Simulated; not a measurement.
# HfO2 (P2_1/c): the host for defect calculations, part 2 of 2

Before any defect goes in: HfO2 (P2_1/c) at rest, and how it screens a charge.

Plane-wave PAW DFT, r2SCAN; relaxation of the host's cell and atoms; PAW set soft_1 (the session's first sound run).

So far. Step 3 (Dielectric tensors of the host): The principal values of the electronic dielectric tensor are 4.68, 5.06 and 5.09. The principal values of the static dielectric tensor are 15.30, 19.46 and 21.76.

**6. Defect free supercell relaxed from its symmetric sites**

This cell, the one that will hold the defects, is built from the relaxed host. Its coarser k-points can move the atoms a little, so it is relaxed from the symmetric sites, as the reference for the test of stability.

This step: plane-wave PAW DFT, r2SCAN; relaxation of the defect-free supercell from its symmetric sites; PAW set soft_1.

pristine.symmetric/input.yaml

```yaml
crystal:
  lattice:
    - [10.2294504898, 0.0, 0.0087819208]
    - [0.0, 10.3626286749, 0.0]
    - [-1.7504376039, 0.0, 10.4476751421]
  atoms:
    - { symbol: Hf, position: [0.1380886692, 0.2290864202, 0.3541307092] }
    - { symbol: Hf, position: [0.3619113308, 0.4790864202, 0.3958692908] }
    - { symbol: Hf, position: [0.3619113308, 0.2709135798, 0.1458692908] }
    - { symbol: Hf, position: [0.1380886692, 0.0209135798, 0.1041307092] }
    - { symbol: O, position: [0.2239984862, 0.3711857871, 0.4892109611] }
    - { symbol: O, position: [0.2760015138, 0.1211857871, 0.2607890389] }
    - { symbol: O, position: [0.2760015138, 0.1288142129, 0.0107890389] }
    - { symbol: O, position: [0.2239984862, 0.3788142129, 0.2392109611] }
    - { symbol: O, position: [0.0349713344, 0.1667376796, 0.1721316082] }
    - { symbol: O, position: [0.4650286656, 0.4167376796, 0.0778683918] }
    - { symbol: O, position: [0.4650286656, 0.3332623204, 0.3278683918] }
    - { symbol: O, position: [0.0349713344, 0.0832623204, 0.4221316082] }
    - { symbol: Hf, position: [0.1380886692, 0.2290864202, 0.8541307092] }
    - { symbol: Hf, position: [0.3619113308, 0.4790864202, 0.8958692908] }
    - { symbol: Hf, position: [0.3619113308, 0.2709135798, 0.6458692908] }
    - { symbol: Hf, position: [0.1380886692, 0.0209135798, 0.6041307092] }
    - { symbol: O, position: [0.2239984862, 0.3711857871, 0.9892109611] }
    - { symbol: O, position: [0.2760015138, 0.1211857871, 0.7607890389] }
    - { symbol: O, position: [0.2760015138, 0.1288142129, 0.5107890389] }
    - { symbol: O, position: [0.2239984862, 0.3788142129, 0.7392109611] }
    - { symbol: O, position: [0.0349713344, 0.1667376796, 0.6721316081] }
    - { symbol: O, position: [0.4650286656, 0.4167376796, 0.5778683919] }
    - { symbol: O, position: [0.4650286656, 0.3332623204, 0.8278683919] }
    - { symbol: O, position: [0.0349713344, 0.0832623204, 0.9221316082] }
    - { symbol: Hf, position: [0.1380886692, 0.7290864202, 0.3541307092] }
    - { symbol: Hf, position: [0.3619113308, 0.9790864202, 0.3958692908] }
    - { symbol: Hf, position: [0.3619113308, 0.7709135798, 0.1458692908] }
    - { symbol: Hf, position: [0.1380886692, 0.5209135798, 0.1041307092] }
    - { symbol: O, position: [0.2239984862, 0.8711857871, 0.4892109611] }
    - { symbol: O, position: [0.2760015138, 0.6211857871, 0.2607890389] }
[... 60 atom lines left out ...]
    - { symbol: O, position: [0.7760015138, 0.6288142129, 0.5107890389] }
    - { symbol: O, position: [0.7239984862, 0.8788142129, 0.7392109611] }
    - { symbol: O, position: [0.5349713344, 0.6667376796, 0.6721316081] }
    - { symbol: O, position: [0.9650286656, 0.9167376796, 0.5778683919] }
    - { symbol: O, position: [0.9650286656, 0.8332623204, 0.8278683919] }
    - { symbol: O, position: [0.5349713344, 0.5832623204, 0.9221316082] }
basis:
  ecutwfc: 500
  xc_grid: 2
hamiltonian:
  xc: r2scan
  pseudopotentials: { kind: paw, paw: { folder: soft_1 } }
kpoints:
  mp_grid: { grid: [1, 1, 1], shift: [0.25, 0.25, 0.25] }
scf:
  occupations: { method: fermi_dirac, width: 0.01 }
  max_iter: 80
output:
  forces: true
relax:
  f_tol: 0.01
  max_steps: 60
  escape_saddle: false
checkpoint:
  write: "../pristine.symmetric.run"
  compress: false
  write_wavefunctions: false
  write_every: 100000
```

On the command line:

```console
> dft run input.yaml --threads 32 --pin off --max-ram 56524MiB --backend cuda --events-out ev --progress --plain --runs-dir out --max-vram 78GiB
```

The log of the run:

```text
[...]
Crystal: 96 atoms, lattice volume = 1107.655 Å³
Basis set: ecut = 500 eV, 28081 PW (Γ), exchange–correlation on 150×160×160 points (8 copies of the dense FFT grid, shifted against one another)
Bands: 730, of which v1, the nominal top of the filled ones, is band 608 counted from 1 (607 counted from 0)
[...]
k-points: 1
[...]
SCF 1 converged in 10 iterations: F = -540069.086994 eV  dr2 = 1.15e-6
[...]
relax step   1: F+E_penalty+E_count = -540069.08699442 eV  Δ(F+E_penalty+E_count) = +0.000e0 eV  max|allowed force component| = 5.399e-3 eV/Å  Δτ_max = 0.0000 Å  (10 SCF iters, dr2 threshold 2.50e-6 e [...]
[...]
SCF iter   1: F=—  HF=-540069.086994 eV  |F-HF|=—  |Δ(HF+E_count)|=         —  Δρ=1.11e-5  dr2=1.16e-6  dr2_τ=1.88e-7  ethr=9.54e-11  ⟨swp⟩=1.0  Hψ=1652  notcnv=0  defer=89
automatic band count: iteration 1 solves 705 bands in place of 730: the levels show a gap, and the empty bands left out lie too high to hold charge; the band table lists the bands solved (type scf.n_e [...]
[...]
SCF 2 converged in 4 iterations: F = -540069.086995 eV  dr2 = 1.49e-8
relax step   2: F+E_penalty+E_count = -540069.08699476 eV  Δ(F+E_penalty+E_count) = -3.418e-7 eV  max|allowed force component| = 5.368e-3 eV/Å  Δτ_max = 0.0000 Å  (4 SCF iters, accepted)
[...]
SCF 3 converged in 2 iterations: F = -540069.086995 eV  dr2 = 8.28e-9
SCF converged after 2 iterations
[...]
```

Wall time 2.6 s (1 × NVIDIA GB200 with 32 threads of Arm Neoverse V2, shared host); peak memory 1.5 GiB.

No atom moved by 0.005 Å in the relaxation.

**7. Defect free supercell relaxed from displaced atoms**

This step: plane-wave PAW DFT, r2SCAN; relaxation of the defect-free supercell from random displacements, a test of the host's stability; PAW set soft_1.

pristine.rattled/input.yaml, as its differences from pristine.symmetric/input.yaml of step 6:

```diff
@@ -58,6 +58,6 @@
   f_tol: 0.01
-  max_steps: 60
-  escape_saddle: false
+  max_steps: 120
+  random_displacement: { amplitude: 0.08, seed: 3426 }
 checkpoint:
-  write: "../pristine.symmetric.run"
+  write: "../pristine.rattled.run"
   compress: false
```

The log of the run:

```text
[...]
Crystal: 96 atoms, lattice volume = 1107.655 Å³
Basis set: ecut = 500 eV, 28081 PW (Γ), exchange–correlation on 150×160×160 points (8 copies of the dense FFT grid, shifted against one another)
Bands: 730, of which v1, the nominal top of the filled ones, is band 608 counted from 1 (607 counted from 0)
[...]
k-points: 1
[...]
SCF 1 converged in 11 iterations: F = -540063.200571 eV  dr2 = 9.54e-7
[...]
relax step   1: F+E_penalty+E_count = -540063.20057093 eV  Δ(F+E_penalty+E_count) = +0.000e0 eV  max|allowed force component| = 3.338e0 eV/Å  Δτ_max = 0.0000 Å  (11 SCF iters, dr2 threshold 2.50e-6 eV [...]
[...]
SCF 2 converged in 8 iterations: F = -540066.778500 eV  dr2 = 2.38e-5
[...]
relax step   5: F+E_penalty+E_count = -540069.08699110 eV  Δ(F+E_penalty+E_count) = -1.072e-7 eV  max|allowed force component| = 6.313e-3 eV/Å  Δτ_max = 0.0000 Å  (2 SCF iters, accepted)
[...]
SCF 6 converged in 2 iterations: F = -540069.086991 eV  dr2 = 4.18e-8
SCF converged after 2 iterations
[...]
```

Elapsed: 6 s, on 1 × NVIDIA GB200 with 32 threads; peak memory 1.5 GiB.

Relaxation path:

```
step  energy less that of the first step (eV)  largest force component (eV/Å)
   1                                   0.0000                          3.3376
   2                                  -3.5779                          1.7102
   3                                  -5.8787                          0.0737
   4                                  -5.8864                          0.0063
   5                                  -5.8864                          0.0063
```

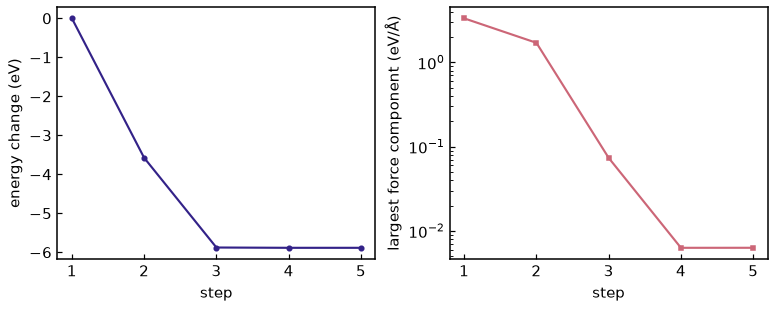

Energy and largest force along the relaxation.

The relaxation ends 61 meV an atom lower than the displaced start, with a largest force component of 0.0063 eV/Å.

**8. Results**

```yaml
primitive_cell_vectors_lengths: 5.115, 5.181, 5.297 Å
electronic_dielectric_constant: principal values (4.68, 5.06, 5.09)
static_dielectric_constant: principal values (15.30, 19.46, 21.76)
gap_on_the_k_mesh_of_the_response_run_pbesol: 4.04 eV
supercell_relaxed_in_its_symmetry_less_the_displaced_and_relaxed_one: 0.000 eV
energy_an_atom_at_one_point_at_less_that_on_the_dense_mesh: 0.000 eV
```

Step 7: The energy fell by 5.886 eV from the randomly displaced start; the atoms end within 0.005 Å of the sites as typed, once the mean shift is taken out. The displaced cell ends within 0.01 eV of the symmetric one relaxed in its symmetry, so no lower structure shows in this supercell. The k-mesh can miss the band edges, so this gap is an upper bound at this level. All at zero temperature.

[Logs are printed without paths, hosts, clocks, repeated set-up lines and the standing remarks that a program may print on its own settings, such as how far it seeks lower states.]

[Hosts, paths, dates, database ids (printed as entryN), source tags and the programs' standing remarks are cut or masked in the printed files.]

[Runs of the host that timed out are not shown.]

[For some hosts the program warned that the k-mesh of the response run may be too coarse for force constants and the static dielectric constant; such warnings are not always shown.]
